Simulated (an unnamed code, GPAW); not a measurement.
**MoSe2 (model structure): second-harmonic generation and kin**

How strongly does MoSe2 (model structure) double the frequency of light? The structure is a model built here, which may or may not match a known phase. The cell is first relaxed with the unnamed code.

Program: GPAW 26.7.0. Level of theory: DFT, PBE, plane-wave PAW (GPAW data sets), scalar-relativistic, independent-particle second-harmonic generation. Results are calculated unless marked as measured.

## Step 1: The structure

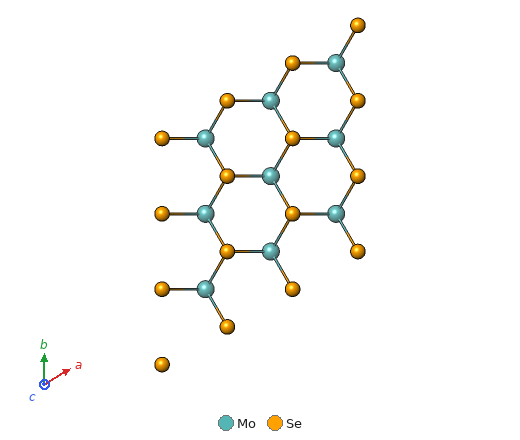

Start, viewed from above; molybdenum teal, selenium orange. 3×3×1 cells are drawn. Bonds to atoms that aren't drawn are left out. Some periodic images of atoms are drawn too.

The cell holds 3 atoms: 1 Mo and 2 Se. Its edges and angles: a = 3.394 Å, b = 3.394 Å, c = 30.419 Å, α = 90.0°, β = 90.0°, γ = 60.0°. All S replaced by Se in a single layer of MoS2. Vacuum lies along c. The height across the vacuum is the one that the program set for its solve, not the one typed.

## Step 2: Relaxation

Spectra hang on bond lengths, so the cell is first brought to its minimum.

This step: DFT, PBE, plane-wave PAW, default files, scalar-relativistic, relaxation (unnamed code).

input.yaml

```yaml
crystal:
  lattice:
    - [3.3943956057, 0.0, 0.0]
    - [1.6971978029, 2.939632825, 0.0]
    - [0.0, 0.0, 19.08115]
  atoms:
    - { symbol: Mo, position: [0.6666666667, 0.6666666667, 0.5001731] }
    - { symbol: Se, position: [0.0, 0.0, 0.41327313] }
    - { symbol: Se, position: [0.0, 0.0, 0.58672687] }
  periodic: [true, true, false]
kpoints:
  mp_grid: { grid: [8, 8, 1] }
scf:
  occupations: { method: fermi_dirac, width: 0.05 }
hamiltonian:
  xc: pbe
output:
  forces: true
  stress: true
relax:
  f_tol: 0.02
  max_steps: 50
  cell: {}
```

The run is started by

```console
$ dft run input.yaml --threads 1 --pin off --max-ram 4096MiB --backend cpu --events-out ev --progress --plain --runs-dir out
```

Numbers of over 12 decimals in the logs are rounded to 6 here.

Output:

```text
[...]
cell:  # Å, volume = 290.3554 Å³
    - [3.319895, -2.823384855621728e-11, 0]
    - [1.659948, 2.875113, 0]
    - [0, 0, 30.419393662002]
  atoms:
    - { symbol: Mo, position: [0.666667, 0.666667, 0.313671] }
    - { symbol: Se, position: [2.442698103742808e-17, 2.491626450074972e-17, 0.258808] }
    - { symbol: Se, position: [2.4957685500584618e-17, 2.4385560037593187e-17, 0.368534] }
[key lines of the parts left out:]
SCF converged after 8 iterations
Free energy (F): -15896.226448 eV
Fermi energy:    -4.585996 eV
P = ½ c Tr σ = 0.0009 N/m
```

Run time: 30 s. Hardware: 1 thread of Arm Neoverse V2, shared host; peak memory 0.45 GiB.

With the open boundary the program solves in a cell lengthened to 30.4 Å along the normal; volumes below are of that cell.

Step by step:

| step | energy less that of the first step (eV) | largest force component (eV/Å) | volume (Å³) |
| --- | --- | --- | --- |
| 1 | 0.0000 | 0.2094 | 303.53 |
| 2 | -0.0372 | 0.0901 | 286.55 |
| 3 | -0.0405 | 0.0888 | 290.75 |
| 4 | -0.0409 | 0.0237 | 290.51 |
| 5 | -0.0409 | 0.0003 | 290.36 |
| 6* | -0.0405 | 0.0003 | 290.36 |

Relaxation steps marked * repeat the geometry before them on a plane-wave basis chosen anew for their cell, so energy and pressure can jump there.

Forces are held to the 6 operations that the run works with; a distortion that breaks them can't arise in this run.

```
cell as run  before  after  change
      a (Å)   3.394  3.320  -2.2 %
      b (Å)   3.394  3.320  -2.2 %
```

The atoms that moved most (Å, along periodic axes as changes of fractional coordinates times the final cell, across vacuum about the mean position):

```
atom     dx     dy      dz  length
 Se3  0.000  0.000   0.015   0.015
 Se2  0.000  0.000  -0.013   0.013
```

Final coordinates:

```cif
data_structure
_symmetry_space_group_name_H-M 'P 1'
_symmetry_Int_Tables_number 1
_cell_length_a 3.3199
_cell_length_b 3.3199
_cell_length_c 30.4194
_cell_angle_alpha 90.000
_cell_angle_beta 90.000
_cell_angle_gamma 60.000
_cell_volume 290.36
loop_
_atom_site_label
_atom_site_type_symbol
_atom_site_fract_x
_atom_site_fract_y
_atom_site_fract_z
_atom_site_occupancy
Mo1 Mo 0.66667 0.66667 0.31367 1
Se2 Se 0.00000 0.00000 0.25881 1
Se3 Se 0.00000 0.00000 0.36853 1
```

The relaxation ends with a largest force component of 3.3e-4 eV/Å.

## Step 3: Ground state

First the ground state: is it a metal or has it a gap?

This step: DFT, PBE, plane-wave PAW (GPAW data sets), scalar-relativistic, ground state (GPAW 26.7.0).

The cell differs from the one that the last finished run ended in (c 30.419 → 19.081 Å).

gs.py

```python
from ase import Atoms
from ase.dft.bandgap import bandgap
from gpaw import GPAW, PW, FermiDirac

atoms = Atoms(['Mo', 'Se', 'Se'],
              cell=[[3.319895050432, 0.000000000000, 0.000000000000],
                    [1.659947525216, 2.875113451572, 0.000000000000],
                    [0.000000000000, 0.000000000000, 19.081150000000]],
              scaled_positions=[[0.666666666667, 0.666666666667, 0.500000000000],
                                [0.000000000000, 0.000000000000, 0.412536700700],
                                [0.000000000000, 0.000000000000, 0.587463299300]],
              pbc=[True, True, False])
atoms.calc = GPAW(mode=PW(500), xc='PBE', kpts={'size': (8, 8, 1), 'gamma': True},
                  occupations=FermiDirac(0.05), maxiter=150, txt='gs.txt')
print('energy (eV)', atoms.get_potential_energy())
print('Fermi level (eV)', atoms.calc.get_fermi_level())
print('valence electrons', atoms.calc.get_number_of_electrons())
print('gap (eV)', bandgap(atoms.calc, output=None)[0])
print('direct gap (eV)', bandgap(atoms.calc, direct=True, output=None)[0])
atoms.calc.write('gs.gpw')
```

The run is started by

```console
$ OMP_NUM_THREADS=1 python gs.py
```

Output:

```text
__  _  _
 | _ |_)|_||  |
 |__||  | ||/\| - 26.7.0

Versions:
  Python: 3.12.14
  ASE:    3.29.0
  Numpy:  2.5.5
  Scipy:  1.18.1
  Libxc:  7.0.0

Input parameters:
  mode=PW(ecut=500.0),
  kpts=MonkhorstPack(size=(8, 8, 1), gamma=True),
  maxiter=150,
  occupations=Occupations(name='fermi-dirac', width=0.05, fixmagmom=False),
  xc=XC(name='PBE')

Diagonalizing LCAO Hamiltonian
Converting LCAO to pw mode

       Se
[...]
|          6 |        -6.266 |     2.000 |
[...]
|         18 |         4.102 |     0.000 |
|         19 |         4.571 |     0.000 |

Gap: 1.674 eV
Transition (v -> c):
  (s=0, k=4, n=12, [0.38, -0.25, 0.00]) -> (s=0, k=4, n=13, [0.38, -0.25, 0.00])
No difference between direct/indirect transitions
vacuum-level: 4.406  # V

--- standard output ---
energy (eV) -20.293941
Fermi level (eV) -0.200803
valence electrons 26.0
gap (eV) 1.674249
direct gap (eV) 1.674249
[key lines of the parts left out:]
Converged in 11 steps
Free energy:     -20.293941
dipole moment: (-33.869751, -19.554710, 0.000143)  # |e|*Ang
```

This step gave:

- energy: -20.29 eV
- Fermi energy: -0.2008 eV
- gap on the k-mesh: 1.674 eV
- direct gap on the mesh: 1.674 eV
- electrons: 26

There is a gap, 1.67 eV on this mesh (points off the mesh can give less).

## Step 4: Momentum matrix elements

First the matrix elements, on the mesh without point-group folding.

This step: DFT, PBE, plane-wave PAW (GPAW data sets), scalar-relativistic, bands at fixed density, momentum matrix elements (GPAW 26.7.0).

nlo.py

```python
from ase.dft.bandgap import bandgap
from gpaw import GPAW, FermiDirac
from gpaw.nlopt.matrixel import make_nlodata

calc = GPAW('gs.gpw').fixed_density(kpts={'size': (17, 17, 1), 'gamma': True}, nbands=35, convergence={'bands': 29},
                                    occupations=FermiDirac(0.001), symmetry={'point_group': False, 'time_reversal': True}, txt='nlo.txt')
print('gap (eV)', bandgap(calc, output=None)[0])
print('direct gap (eV)', bandgap(calc, direct=True, output=None)[0])
print('top band over the Fermi level (eV)', min(calc.get_eigenvalues(kpt=k)[28] for k in range(len(calc.get_ibz_k_points()))) - calc.get_fermi_level())
calc.write('nlo.gpw', mode='all')
make_nlodata('nlo.gpw', ni=1, nf=29).write('mml.npz')
```

The run is started by

```console
$ OMP_NUM_THREADS=1 python nlo.py
```

Output:

```text
Diagonalizing LCAO Hamiltonian
Converting LCAO to pw mode
convergence criteria:
- Maximum integral of absolute [eigenst]ate change: 4e-08 eV^2 / valence electron
maximum number of iterations: 150

SCF iterations
|iter     |      energy | eigst |  dens |
|iter:   1||             | +2.64 |       |
|iter:   2||             | +1.31 |       |
|iter:   3||             | +0.35 |       |
[...]
|iter:  10||             | -6.61 |       |
|iter:  11||             | -7.33 |       |
|iter:  12||             | -7.89c|       |
SCF steps: 12
  __  _  _
 | _ |_)|_||  |
[...]
Versions:
  Python: 3.12.14
  ASE:    3.29.0
  Numpy:  2.5.5
  Scipy:  1.18.1
  Libxc:  7.0.0

Input parameters:
  mode=PW(ecut=500.0),
  convergence={'bands': 29},
  gpts=array([ 18,  18, 100]),
  kpts=MonkhorstPack(size=(17, 17, 1), gamma=True),
  maxiter=150,
  nbands=35,
  occupations=Occupations(name='fermi-dirac', width=0.001, fixmagmom=False),
  parallel={},
  symmetry=Symmetry(point_group=False),
  xc=XC(name='PBE')

--- standard output ---
gap (eV) 1.497484
direct gap (eV) 1.497484
top band over the Fermi level (eV) 10.662101
Calculating momentum matrix elements for spin channel 0.
```

Read-outs, printed or worked out from the files:

```
direct gap on the mesh : 1.497 eV
```

## Step 5: Second-harmonic generation

The second-order response, which needs sums over three bands.

This step: DFT, PBE, plane-wave PAW (GPAW data sets), scalar-relativistic, independent-particle second-harmonic generation (GPAW 26.7.0).

shg.py

```python
import numpy as np
from gpaw.mpi import world
from gpaw.nlopt.basic import NLOData
from gpaw.nlopt.shg import get_shg

nlodata = NLOData.load('mml.npz', comm=world)
w = np.linspace(0.05, 6, 121)
for pol in ['xxy', 'xxz', 'zxx']:
    x = get_shg(nlodata, freqs=w, eta=0.05, pol=pol, eshift=0, gauge='lg', out_name=f'shg_{pol}.npy')
    np.savetxt(f'shg_{pol}.txt', np.c_[w, x[1].real * 1e12, x[1].imag * 1e12], fmt='%.5g', header='eV, Re and Im chi(2) in pm/V')
```

The run is started by

```console
$ OMP_NUM_THREADS=1 python shg.py
```

Output:

```text

--- standard output ---
Calculating SHG spectrum (in 1 cores).
Calculation in the lg gauge for element xxy.

Calculating SHG spectrum (in 1 cores).
Calculation in the lg gauge for element xxz.

Calculating SHG spectrum (in 1 cores).
Calculation in the lg gauge for element zxx.
```

Numbers from this step:

| Item | Value |
| --- | --- |
| largest chi(2) component at low energy | 152.9 nm pm/V |
| largest chi(2) at a resonance | 925.2 nm pm/V |

The |χ(2)(−2ω;ω,ω)| by pump photon energy; values in nm pm/V:

| pump photon energy (eV) | xxy | xxz | zxx |
| --- | --- | --- | --- |
| 0.5 | 249 | 1.6e-4 | 2.6e-5 |
| 1.0 | 269 | 1.3e-4 | 4.0e-5 |
| 1.5 | 368 | 1.5e-4 | 2.7e-4 |
| 2.0 | 726 | 3.4e-5 | 5.0e-5 |
| 2.5 | 641 | 3.9e-5 | 4.0e-5 |
| 3.0 | 369 | 1.1e-5 | 4.6e-5 |
| 3.5 | 162 | 1.9e-5 | 1.2e-5 |
| 4.0 | 83.3 | 1.1e-5 | 1.1e-5 |
| 4.5 | 68.4 | 1.6e-5 | 4.2e-5 |
| 5.0 | 72.2 | 2.2e-5 | 3.6e-5 |
| 5.5 | 108 | 1.2e-5 | 3.1e-5 |
| 6.0 | 70.9 | 2.1e-5 | 3.9e-5 |

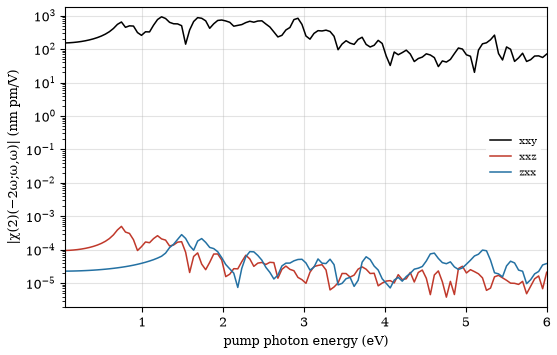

|χ(2)(−2ω;ω,ω)| against pump photon energy.

## Step 6: Outcome

| Property | Result |
| --- | --- |
| largest chi(2) component at low energy (second-harmonic generation, xxy) | 153 nm pm/V |

In words: The largest component at low energy is 153 nm pm/V; the highest resonance of the components run reaches 925 nm pm/V on the program's fine grid, a height that hangs on mesh and broadening. Heights and fine structure depend on the k-mesh and the broadening typed. These are independent-particle sums without local fields or excitons, and a gap that is too small makes χ(2) too large. The scripts print values over the cell's volume; the tables give them times the cell height, 1.91 nm. Besides steps told in other documents, this task had 1 run with a known fault of program or setting; those not told in a step above aren't shown.

[Machine, clock and banner lines and Python warnings are left out of the logs.]

[Logs are printed without paths, hosts, clocks, repeated set-up lines and the standing remarks that a program may print on its own settings, such as how far it seeks lower states.]

[Hosts, paths, dates, database ids (printed as entryN), source tags and the programs' standing remarks are cut or masked in the printed files.]
